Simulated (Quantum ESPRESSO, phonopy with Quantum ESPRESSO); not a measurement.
# BN (F-43m): phonons against volume, part 6 of 8

Aim: how the vibrations of BN shift with volume, and the expansion that follows. The starting cell is a computed one from a database.

Quantum ESPRESSO 7.5; DFT PBE, scalar-relativistic, plane waves, GBRV ultrasoft pseudopotentials.

So far. Step 5 (Born charges and dielectric tensor): The Born charges sum to zero within 0.0015 e; the rest is removed before use. Acoustic frequencies in this log differ from zero by the error of the sum rule, which ph.x does not impose. Step 6 (Forces on a displaced cell): At this level the gap is 4.61 eV on the k-mesh of the self-consistent run, which can miss the band edges.

## Step 8: Lattice dynamics at this volume, V/V0 1

This step: DFT PBE, scalar-relativistic, plane waves, GBRV ultrasoft pseudopotentials (phonopy with Quantum ESPRESSO 4.10.0 / 7.5).

The job ended after 8.9 min (8 threads of Arm Neoverse N1, shared host).

Numbers from this step:

```yaml
point_group: -43m
highest_frequency: 1263 cm⁻¹
debye_temperature_from_the_second_moment: 1613 K
lowest_frequency_on_the_path: 0.1 cm⁻¹
zero_point_energy: 0.3115 eV/cell
gamma_frequencies: 0, 0, 0, 1027, 1027, 1027 cm⁻¹ (negative: imaginary)
```

Phonopy, LO-TO term from ph.x's tensors. Phonon branches along the path, in cm⁻¹:

```tsv
point	branch 1	branch 2	branch 3	branch 4	branch 5	branch 6
Γ	0	0	0	1027	1027	1263
X	721	721	864	864	1017	1129
U	670	853	865	890	956	1069
jump to K	670	853	865	890	956	1069
Γ	0	0	0	1027	1027	1263
L	500	500	955	955	955	1122
W	764	772	874	962	976	983
X	721	721	864	864	1017	1129
```

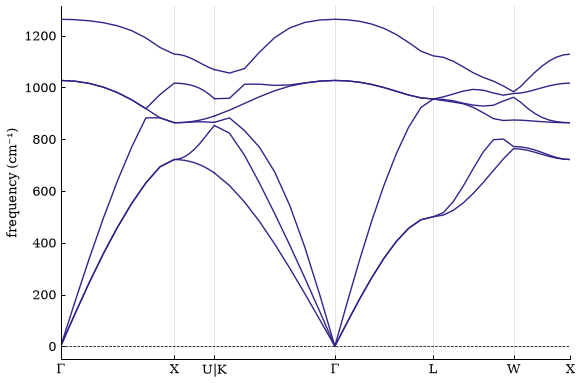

Phonon branches along the path.

Harmonic. Thermo, by row:

```tsv
T (K)	F_vib (meV/atom)	S (J/mol-atom/K)	C_V (J/mol-atom/K)
0	155.7	0	0
50	155.7	0.014	0.045
100	155.7	0.135	0.449
150	155.6	0.509	1.615
200	155.1	1.222	3.536
250	154.2	2.259	5.885
300	152.7	3.547	8.303
350	150.5	4.999	10.55
400	147.5	6.541	12.54
450	143.7	8.118	14.23
500	139.1	9.694	15.66
550	133.7	11.24	16.86
600	127.5	12.76	17.87
650	120.5	14.22	18.71
700	112.8	15.63	19.42
750	104.3	17	20.03
800	95.15	18.3	20.54
850	85.33	19.56	20.98
900	74.88	20.77	21.36
950	63.81	21.94	21.7
1000	52.15	23.06	21.98
```

The modes has structure finer than the step of the table below, so its rows give means over 50 cm⁻¹, whole bins alone (the curve runs from -10 to 1310 cm⁻¹). Peaks (cm⁻¹: height): B 986.5: 0.0134, 1102.7: 0.00396; N 579.6: 0.00354, 878.5: 0.00837, 986.5: 0.0115.

Phonopy on the run's constants, 21x21x21 mesh, Gaussian sigma 9.4 cm⁻¹. Modes against wavenumber; means over each step; values in 1/cm⁻¹/cell:

```tsv
wavenumber (cm⁻¹)	B	N
50	1.0e-5	1.1e-5
100	3.7e-5	4.9e-5
150	1.0e-4	1.4e-4
200	1.9e-4	2.5e-4
250	2.9e-4	3.8e-4
300	4.3e-4	5.7e-4
350	6.3e-4	8.4e-4
400	9.4e-4	0.00124
450	0.00133	0.00175
500	0.00214	0.00280
550	0.00250	0.00322
600	0.00263	0.00331
650	0.00275	0.00331
700	0.00280	0.00312
750	0.00215	0.00253
800	0.00196	0.00242
850	0.00206	0.00355
900	0.00569	0.00721
950	0.00860	0.00834
1000	0.00954	0.00804
1050	0.00305	0.00173
1100	0.00370	0.00153
1150	0.00294	0.00142
1200	0.00227	0.00134
1250	0.00127	8.6e-4
```

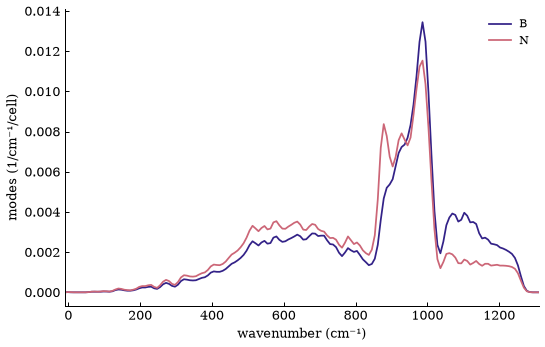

Modes against wavenumber.

No LO-TO term. Modes at Γ, with each element's share of the kinetic energy:

```tsv
mode	frequency (cm⁻¹)	symmetry	B %	N %
1	0.0	T2	44	56
2	0.0	T2	44	56
3	0.0	T2	44	56
4	1027.0	T2	56	44
5	1027.0	T2	56	44
6	1027.0	T2	56	44
```

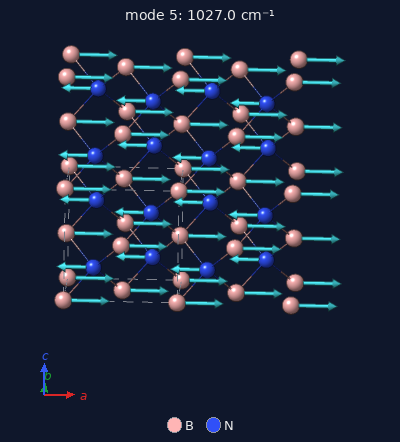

Displacement patterns of mode 5 at Γ; arrows are exaggerated. Bonds to atoms that aren't drawn are left out. 2×1×2 conventional cells are drawn. Some periodic images of atoms are drawn too.

No mode is imaginary beyond numerical noise along the path.

The time given is that of the 2 pw.x runs on displaced cells behind this step, not all of which are shown.

## Step 9: Self-consistent run, V/V0 1.015

A tight ground state at this cell gives the energy and pressure of this member.

This step: DFT PBE, scalar-relativistic, plane waves, GBRV ultrasoft pseudopotentials (Quantum ESPRESSO 7.5).

System of this step: BN. Symmetry: F-43m, No. 216, cubic system. The conventional cell has a = 3.642 Å, b = 3.642 Å, c = 3.642 Å, α = 90.00°, β = 90.00°, γ = 90.00°. Nearest to B lie 4 N at 1.58 Å. Nearest to N lie 4 B at 1.58 Å. Farther neighbours and most contacts between anions are not listed.

The input, scf.in:

```
&CONTROL
  calculation = 'scf'
  prefix      = 'x'
  outdir      = './tmp'
  pseudo_dir  = './pseudo'
  tprnfor     = .true.
  tstress     = .true.
/
&SYSTEM
  ibrav       = 0
  nat         = 2
  ntyp        = 2
  ecutwfc     = 45.0
  ecutrho     = 270.0
  occupations = 'fixed'
  nbnd        = 6
/
&ELECTRONS
  conv_thr         = 1.0d-12
  mixing_beta      = 0.7
  electron_maxstep = 100
/
ATOMIC_SPECIES
 B      10.8100  B.upf
 N      14.0070  N.upf
CELL_PARAMETERS angstrom
     0.000000000    1.821187641    1.821187641
     1.821187641    0.000000000    1.821187641
     1.821187641    1.821187641    0.000000000
ATOMIC_POSITIONS crystal
 B      0.000000000   0.000000000   0.000000000
 N      0.750000000   0.750000000   0.750000000
K_POINTS automatic
 12 12 12 0 0 0
```

Launch:

```
OMP_NUM_THREADS=1 mpirun -n 8 pw.x -nk 8 -in scf.in > scf.out
```

The log of the run:

```text
[banner, memory and clock lines left out]
Program PWSCF v.7.5

     Message from routine setup:
     using ibrav=0 with symmetry is DISCOURAGED, use correct ibrav instead

     G-vector sticks info

     bravais-lattice index     =            0
     lattice parameter (alat)  =       4.8671  a.u.
     unit-cell volume          =      81.5250 (a.u.)^3
     number of atoms/cell      =            2
     number of atomic types    =            2
     number of electrons       =         8.00
[...]
atom    2 type  2   force =    -0.00000000   -0.00000000    0.00000000

     Total force =     0.000000     Total SCF correction =     0.000000

     Computing stress (Cartesian axis) and pressure

          total   stress  (Ry/bohr**3)                   (kbar)     P=      -53.74
[...]
0.00000000  -0.00036534   0.00000000            0.00      -53.74        0.00
   0.00000000   0.00000000  -0.00036534            0.00        0.00      -53.74

     XML data file, charge density, pseudopotentials, collected wavefunctions
[key lines of the parts left out:]
!    total energy              =     -26.71009988 Ry
convergence has been achieved in  15 iterations
```

Run time: 2.4 s. Hardware: 8 MPI ranks.

At this level the gap is 4.45 eV on the k-mesh of the self-consistent run, which can miss the band edges.

## Step 10: Born charges and dielectric tensor

In a polar crystal the Born charges and ε∞ give the long-range dipole term that a finite supercell misses.

The input, ph.in:

```
phonons
&INPUTPH
  prefix = 'x'
  outdir = './tmp'
  fildyn = 'x.dyn'
  tr2_ph = 1.0d-18
  epsil  = .true.
/
0.000000000 0.000000000 0.000000000
```

scf.in is that of step 9.

Launch:

```
OMP_NUM_THREADS=1 mpirun -n 8 ph.x -nk 8 -in ph.in > ph.out
```

The log of the run:

```text
[banner, memory and clock lines left out]
Program PHONON v.7.5

     ./tmp/x.save/

     IMPORTANT: XC functional enforced from input :
     Exchange-correlation= PBE
                           (   1   4   3   4   0   0   0)
     Any further DFT definition will be discarded
     Please, verify this is what you really want

     G-vector sticks info

     Reading collected, re-writing distributed wavefunctions in ./tmp/

     Number and degeneracy of irreps per q-point
       N         xq(1)         xq(2)         xq(3)   N irreps
[...]
freq (    1) =       0.833387 [THz] =      27.798798 [cm-1]
     freq (    2) =       0.833387 [THz] =      27.798798 [cm-1]
     freq (    3) =       0.833387 [THz] =      27.798798 [cm-1]
     freq (    4) =      30.216994 [THz] =    1007.930427 [cm-1]
     freq (    5) =      30.216994 [THz] =    1007.930427 [cm-1]
     freq (    6) =      30.216994 [THz] =    1007.930427 [cm-1]
 **************************************************************************

     Mode symmetry, T_d (-43m)  point group:

     freq (   1-   3) =         27.8  [cm-1]   --> T_2  G_15 P_4   I+R
     freq (   4-   6) =       1007.9  [cm-1]   --> T_2  G_15 P_4   I+R
```

Wall time 15 s (8 MPI ranks); 1.9 min of CPU time.

ε∞:

```
4.62 0.00 0.00
0.00 4.62 0.00
0.00 0.00 4.62
```

The Born charges sum to zero within 0.0014 e; the rest is removed before use. Acoustic frequencies in this log differ from zero by the error of the sum rule, which ph.x does not impose.

## Step 11: Forces on a displaced cell

One atom (for the harmonic constants) or a pair of atoms (for the cubic ones) is moved by a few hundredths of an ångström; the forces on all atoms give a column of force constants. The threshold is tight because the forces are small.

System of this step: BN. The cell holds 54 atoms: 27 B and 27 N. Cell: a = 7.727 Å, b = 7.727 Å, c = 7.727 Å, α = 60.0°, β = 60.0°, γ = 60.0°. It derives from BN, repeated 3×3×3.

The input, disp-00001.in:

```
&CONTROL
  calculation = 'scf'
  prefix      = 'x'
  outdir      = './tmp'
  pseudo_dir  = './pseudo'
  tprnfor     = .true.
  disk_io     = 'none'
/
&SYSTEM
  ibrav       = 0
  nat         = 54
  ntyp        = 2
  ecutwfc     = 45.0
  ecutrho     = 270.0
  occupations = 'fixed'
  nbnd        = 110
/
&ELECTRONS
  conv_thr         = 1.0d-11
  mixing_beta      = 0.7
  electron_maxstep = 100
/
ATOMIC_SPECIES
 B      10.8100  B.upf
 N      14.0070  N.upf
CELL_PARAMETERS angstrom
     0.000000000    5.463562923    5.463562923
     5.463562923    0.000000000    5.463562923
     5.463562923    5.463562923    0.000000000
ATOMIC_POSITIONS crystal
 B      0.002588446   0.000000000   0.000000000
 B      0.333333333   0.000000000   0.000000000
 B      0.666666667   0.000000000   0.000000000
 B      0.000000000   0.333333333   0.000000000
 B      0.333333333   0.333333333   0.000000000
 B      0.666666667   0.333333333   0.000000000
 B      0.000000000   0.666666667   0.000000000
 B      0.333333333   0.666666667   0.000000000
 B      0.666666667   0.666666667   0.000000000
 B      0.000000000   0.000000000   0.333333333
 B      0.333333333   0.000000000   0.333333333
 B      0.666666667   0.000000000   0.333333333
 B      0.000000000   0.333333333   0.333333333
 B      0.333333333   0.333333333   0.333333333
 B      0.666666667   0.333333333   0.333333333
 B      0.000000000   0.666666667   0.333333333
 B      0.333333333   0.666666667   0.333333333
 B      0.666666667   0.666666667   0.333333333
 B      0.000000000   0.000000000   0.666666667
 B      0.333333333   0.000000000   0.666666667
 B      0.666666667   0.000000000   0.666666667
 B      0.000000000   0.333333333   0.666666667
 B      0.333333333   0.333333333   0.666666667
 B      0.666666667   0.333333333   0.666666667
 B      0.000000000   0.666666667   0.666666667
 B      0.333333333   0.666666667   0.666666667
 B      0.666666667   0.666666667   0.666666667
 N      0.250000000   0.250000000   0.250000000
 N      0.583333333   0.250000000   0.250000000
 N      0.916666667   0.250000000   0.250000000
 N      0.250000000   0.583333333   0.250000000
 N      0.583333333   0.583333333   0.250000000
 N      0.916666667   0.583333333   0.250000000
 N      0.250000000   0.916666667   0.250000000
 N      0.583333333   0.916666667   0.250000000
 N      0.916666667   0.916666667   0.250000000
 N      0.250000000   0.250000000   0.583333333
 N      0.583333333   0.250000000   0.583333333
 N      0.916666667   0.250000000   0.583333333
 N      0.250000000   0.583333333   0.583333333
 N      0.583333333   0.583333333   0.583333333
 N      0.916666667   0.583333333   0.583333333
 N      0.250000000   0.916666667   0.583333333
 N      0.583333333   0.916666667   0.583333333
 N      0.916666667   0.916666667   0.583333333
 N      0.250000000   0.250000000   0.916666667
 N      0.583333333   0.250000000   0.916666667
 N      0.916666667   0.250000000   0.916666667
 N      0.250000000   0.583333333   0.916666667
 N      0.583333333   0.583333333   0.916666667
 N      0.916666667   0.583333333   0.916666667
 N      0.250000000   0.916666667   0.916666667
 N      0.583333333   0.916666667   0.916666667
 N      0.916666667   0.916666667   0.916666667
K_POINTS automatic
 3 3 3 0 0 0
```

Launch:

```
OMP_NUM_THREADS=1 mpirun -n 4 pw.x -nk 4 -in disp-00001.in > disp-00001.out
```

The log of the run:

```text
[banner, memory and clock lines left out]
Program PWSCF v.7.5

     Message from routine setup:
     using ibrav=0 with symmetry is DISCOURAGED, use correct ibrav instead

     G-vector sticks info

     bravais-lattice index     =            0
     lattice parameter (alat)  =      14.6012  a.u.
     unit-cell volume          =    2201.1744 (a.u.)^3
     number of atoms/cell      =           54
     number of atomic types    =            2
     number of electrons       =       216.00
[...]
atom    1 type  1   force =     0.00058921   -0.01685328   -0.01685328
     atom    2 type  1   force =     0.00025024    0.00189277    0.00189277
     atom    3 type  1   force =    -0.00027847    0.00188708    0.00188708
[...]
atom   53 type  2   force =     0.00000909   -0.00046719   -0.00046719
     atom   54 type  2   force =     0.00091313    0.00376972    0.00376972

     Total force =     0.026666     Total SCF correction =     0.000001
     Message from routine punch:
     Nothing written, as per user request (disk_io='none')
[key lines of the parts left out:]
!    total energy              =    -721.17204536 Ry
convergence has been achieved in  24 iterations
```

Wall time 8.7 min (4 MPI ranks); 35 min of CPU time.

## Step 12: Lattice dynamics at this volume, V/V0 1.015

This step: DFT PBE, scalar-relativistic, plane waves, GBRV ultrasoft pseudopotentials (phonopy with Quantum ESPRESSO 4.10.0 / 7.5).

The job ended after 8.7 min (8 threads).

Phonopy, LO-TO term from ph.x's tensors. Phonon branches along the path, in cm⁻¹:

```tsv
point	branch 1	branch 2	branch 3	branch 4	branch 5	branch 6
Γ	0	0	0	1008	1008	1245
X	717	717	840	840	1001	1113
U	666	838	854	866	940	1052
jump to K	666	838	854	866	940	1052
Γ	0	0	0	1008	1008	1245
L	497	497	934	934	934	1110
W	751	765	860	940	958	968
X	717	717	840	840	1001	1113
```

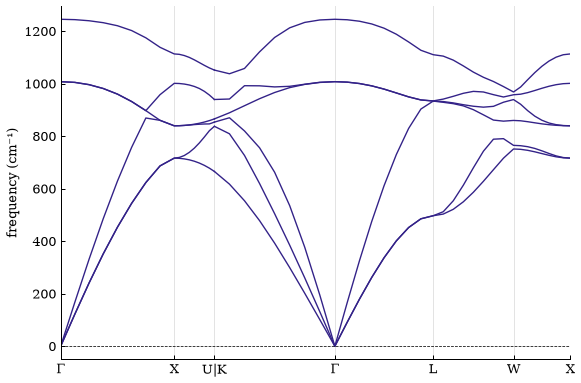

Phonon branches along the path.

No mode is imaginary beyond numerical noise along the path. The highest zone-centre mode (no LO–TO term) moved by -1.9 % for a volume change of +1.5 %.

The time given is that of the 2 pw.x runs on displaced cells behind this step, not all of which are shown.

## Step 13: Self-consistent run, V/V0 0.985

A tight ground state at this cell gives the energy and pressure of this member.

This step: DFT PBE, scalar-relativistic, plane waves, GBRV ultrasoft pseudopotentials (Quantum ESPRESSO 7.5).

System of this step: BN. The structure is cubic, space group F-43m (No. 216). The conventional cell has a = 3.606 Å, b = 3.606 Å, c = 3.606 Å, α = 90.00°, β = 90.00°, γ = 90.00°. Nearest to B lie 4 N at 1.56 Å. Nearest to N lie 4 B at 1.56 Å. Farther neighbours and most contacts between anions are not listed.

scf.in: that of step 10 with these lines changed.

```diff
@@ -26,5 +26,5 @@
 CELL_PARAMETERS angstrom
-     0.000000000    1.821187641    1.821187641
-     1.821187641    0.000000000    1.821187641
-     1.821187641    1.821187641    0.000000000
+     0.000000000    1.803065169    1.803065169
+     1.803065169    0.000000000    1.803065169
+     1.803065169    1.803065169    0.000000000
 ATOMIC_POSITIONS crystal
```

Launch:

```
OMP_NUM_THREADS=1 mpirun -n 8 pw.x -nk 8 -in scf.in > scf.out
```

The log of the run:

```text
[banner, memory and clock lines left out]
Program PWSCF v.7.5

     Message from routine setup:
     using ibrav=0 with symmetry is DISCOURAGED, use correct ibrav instead

     G-vector sticks info

     bravais-lattice index     =            0
     lattice parameter (alat)  =       4.8186  a.u.
     unit-cell volume          =      79.1154 (a.u.)^3
     number of atoms/cell      =            2
     number of atomic types    =            2
     number of electrons       =         8.00
[...]
atom    2 type  2   force =    -0.00000000    0.00000000    0.00000000

     Total force =     0.000000     Total SCF correction =     0.000000

     Computing stress (Cartesian axis) and pressure

          total   stress  (Ry/bohr**3)                   (kbar)     P=       57.70
[...]
0.00000000   0.00039227  -0.00000000            0.00       57.70       -0.00
   0.00000000   0.00000000   0.00039227            0.00        0.00       57.70

     XML data file, charge density, pseudopotentials, collected wavefunctions
[key lines of the parts left out:]
!    total energy              =     -26.71007252 Ry
convergence has been achieved in  13 iterations
```

The job ended after 2.2 s (8 MPI ranks).

The run ends at a pressure of 5.77 GPa.

## Step 14: Born charges and dielectric tensor

In a polar crystal the Born charges and ε∞ give the long-range dipole term that a finite supercell misses.

ph.in is that of step 10.

scf.in is that of step 13.

Launch:

```
OMP_NUM_THREADS=1 mpirun -n 8 ph.x -nk 8 -in ph.in > ph.out
```

The log of the run:

```text
[banner, memory and clock lines left out]
Program PHONON v.7.5

     ./tmp/x.save/

     IMPORTANT: XC functional enforced from input :
     Exchange-correlation= PBE
                           (   1   4   3   4   0   0   0)
     Any further DFT definition will be discarded
     Please, verify this is what you really want

     G-vector sticks info

     Reading collected, re-writing distributed wavefunctions in ./tmp/

     Number and degeneracy of irreps per q-point
       N         xq(1)         xq(2)         xq(3)   N irreps
[...]
freq (    1) =       0.731142 [THz] =      24.388287 [cm-1]
     freq (    2) =       0.731142 [THz] =      24.388287 [cm-1]
     freq (    3) =       0.731142 [THz] =      24.388287 [cm-1]
     freq (    4) =      31.363910 [THz] =    1046.187434 [cm-1]
     freq (    5) =      31.363910 [THz] =    1046.187434 [cm-1]
     freq (    6) =      31.363910 [THz] =    1046.187434 [cm-1]
 **************************************************************************

     Mode symmetry, T_d (-43m)  point group:

     freq (   1-   3) =         24.4  [cm-1]   --> T_2  G_15 P_4   I+R
     freq (   4-   6) =       1046.2  [cm-1]   --> T_2  G_15 P_4   I+R
```

Run time: 14 s. Hardware: 8 MPI ranks.

The Born charges sum to zero within 0.0016 e; the rest is removed before use. Acoustic frequencies in this log differ from zero by the error of the sum rule, which ph.x does not impose.

## Step 15: A displaced supercell

One atom (for the harmonic constants) or a pair of atoms (for the cubic ones) is moved by a few hundredths of an ångström; the forces on all atoms give a column of force constants. The threshold is tight because the forces are small.

System of this step: BN. The cell holds 54 atoms: 27 B and 27 N. Cell: a = 7.650 Å, b = 7.650 Å, c = 7.650 Å, α = 60.0°, β = 60.0°, γ = 60.0°. It derives from BN, repeated 3×3×3.

disp-00001.in: that of step 11 with these lines changed.

```diff
@@ -26,7 +26,7 @@
 CELL_PARAMETERS angstrom
-     0.000000000    5.463562923    5.463562923
-     5.463562923    0.000000000    5.463562923
-     5.463562923    5.463562923    0.000000000
+     0.000000000    5.409195506    5.409195506
+     5.409195506    0.000000000    5.409195506
+     5.409195506    5.409195506    0.000000000
 ATOMIC_POSITIONS crystal
- B      0.002588446   0.000000000   0.000000000
+ B      0.002614462   0.000000000   0.000000000
  B      0.333333333   0.000000000   0.000000000
```

Launch:

```
OMP_NUM_THREADS=1 mpirun -n 4 pw.x -nk 4 -in disp-00001.in > disp-00001.out
```

The log of the run:

```text
[banner, memory and clock lines left out]
Program PWSCF v.7.5

     Message from routine setup:
     using ibrav=0 with symmetry is DISCOURAGED, use correct ibrav instead

     G-vector sticks info

     bravais-lattice index     =            0
     lattice parameter (alat)  =      14.4559  a.u.
     unit-cell volume          =    2136.1150 (a.u.)^3
     number of atoms/cell      =           54
     number of atomic types    =            2
     number of electrons       =       216.00
[...]
atom    1 type  1   force =     0.00063626   -0.01805513   -0.01805513
     atom    2 type  1   force =     0.00025006    0.00197870    0.00197870
     atom    3 type  1   force =    -0.00025303    0.00192905    0.00192905
[...]
atom   53 type  2   force =     0.00000318   -0.00046916   -0.00046916
     atom   54 type  2   force =     0.00134766    0.00422516    0.00422516

     Total force =     0.028577     Total SCF correction =     0.000002
     Message from routine punch:
     Nothing written, as per user request (disk_io='none')
[key lines of the parts left out:]
!    total energy              =    -721.17133507 Ry
convergence has been achieved in  24 iterations
```

Wall time 8.8 min (4 MPI ranks).

## Step 16: Lattice dynamics at this volume, V/V0 0.985

This step: DFT PBE, scalar-relativistic, plane waves, GBRV ultrasoft pseudopotentials (phonopy with Quantum ESPRESSO 4.10.0 / 7.5).

It took 8.8 min on 8 threads.

Phonopy, LO-TO term from ph.x's tensors. Phonon branches along the path, in cm⁻¹:

```tsv
point	branch 1	branch 2	branch 3	branch 4	branch 5	branch 6
Γ	0	0	0	1046	1046	1281
X	725	725	888	888	1032	1143
U	672	862	881	913	974	1086
jump to K	672	862	881	913	974	1086
Γ	0	0	0	1046	1046	1281
L	502	502	976	977	977	1133
W	774	778	888	984	996	997
X	725	725	888	888	1032	1143
```

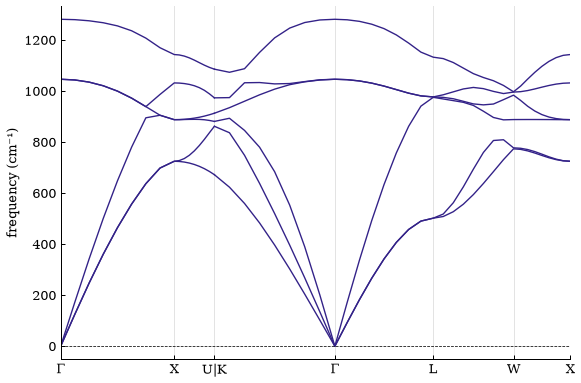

Phonon branches along the path.

No mode is imaginary beyond numerical noise along the path. The highest zone-centre mode (no LO–TO term) moved by +1.9 % for a volume change of -1.5 %.

The time given is that of the 2 pw.x runs on displaced cells behind this step, not all of which are shown.

(Part 6 of 8 ends here.)

[Logs are printed without paths, hosts, clocks, repeated set-up lines and the standing remarks that a program may print on its own settings, such as how far it seeks lower states.]

[Hosts, paths, dates, database ids (printed as entryN), source tags and the programs' standing remarks are cut or masked in the printed files.]

[A step with changed settings may run another functional than the one named; its input shows which.]

[Pressures of single members of a volume series are the stress at the run's cutoff; with an incomplete basis they can lie off −dE/dV of the same runs, and they are not shown converged.]
